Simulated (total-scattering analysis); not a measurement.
# Picking out the neighbours of Cl in liquid (K₀.₅₅,Cs₀.₂₉,Li₀.₁₆)Cl

800 atoms of liquid (K₀.₅₅,Cs₀.₂₉,Li₀.₁₆)Cl at 1600 K were simulated by classical molecular dynamics, Lennard-Jones and Coulomb ion parameters for SPC/E (Joung and Cheatham, J. Phys. Chem. B 112, 9020 (2008)), full charges. The density is 1.44 g/cm³. All curves are averages over 8.4 ps. How it was made: 800 atoms placed at random at 2.06 g/cm³, melted at 1800 K for 8 ps, cooled at 100 K/ps. Whether it lies above its melting point isn't tested. F(Q) was worked out twice from the same atoms, with all Cl as ³⁵Cl and as ³⁷Cl.

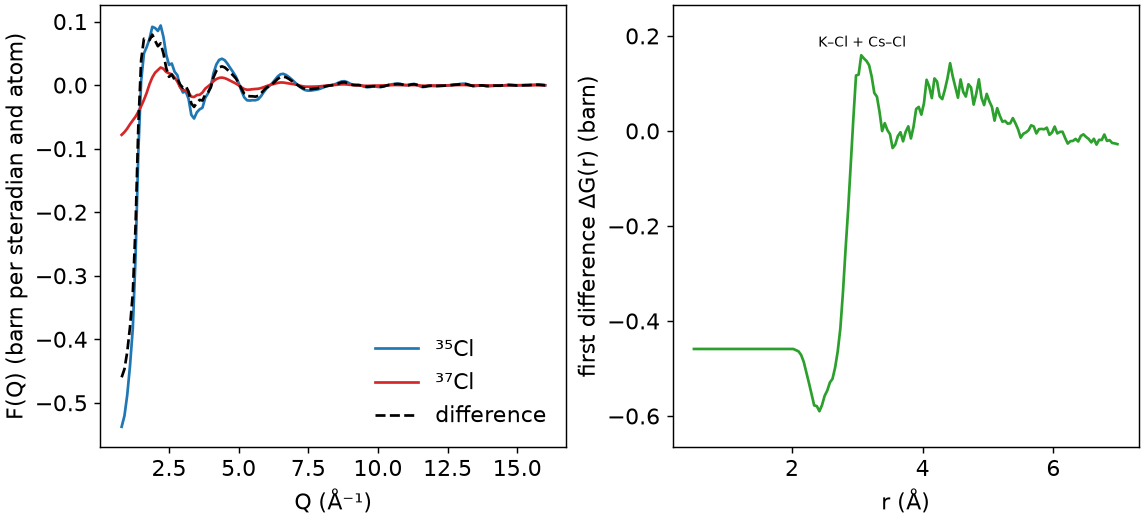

³⁵Cl scatters neutrons with a length of 11.70 fm, ³⁷Cl with 3.08 fm. All other atoms scatter as before, so in the difference of the two F(Q) every pair without Cl cancels. The right panel shows the same difference by distance, taken straight from the pair functions: a peak at 3.07 Å for K–Cl and Cs–Cl.

Cost of the run (LAMMPS, dynamics of 29157 steps in all, Cs116K219Li65Cl400, 800 atoms): 61 s of wall time on 1 thread of AMD EPYC 9R45 (Zen 5), shared host.
